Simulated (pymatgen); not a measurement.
# CaTiO₃: powder lines of still and of vibrating atoms

CaTiO₃ (space group R3̄, No. 148), a = 5.341 Å and c = 15.174 Å (computed by DFT). The lines were computed for Co Kα radiation (1.7903 Å) by kinematic theory, once with the atoms at rest and then with B factors that average 1.10 Å², 2.20 Å² and 4.40 Å². Each pattern is scaled to its strongest line; the right panel compares each line with its height for atoms at rest, relative to the line at the lowest angle.

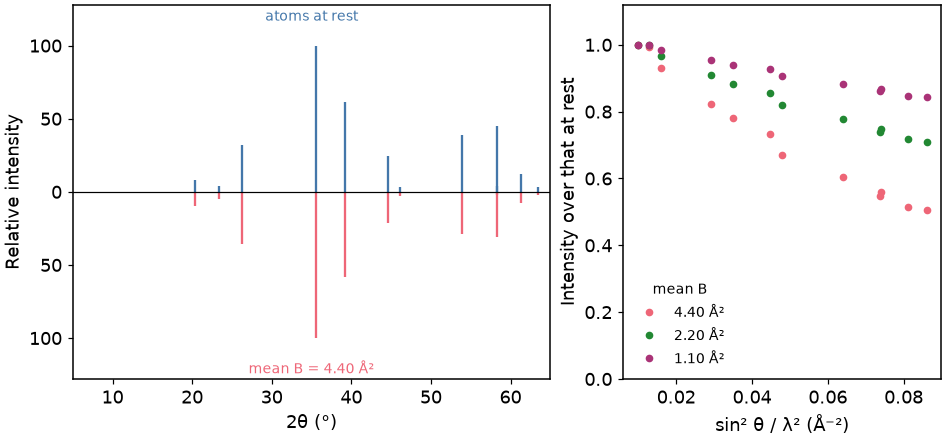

Thermal motion leaves every line where it is and weakens it by exp(−2B sin² θ/λ²), the more the higher the angle. (122) at 63.39°, the line at the highest angle that all runs share, keeps 51 % of its intensity when B averages 4.40 Å², measured against (003) at 20.39°. The formula with that mean B gives 51 %. Whether CaTiO₃ takes this structure at room conditions isn't tested here.

What the underlying runs cost (pymatgen, X-ray powder pattern, CaTiO3): 4 runs, 1.3 to 1.6 s each, on 1 thread of Arm Neoverse V2, shared host.
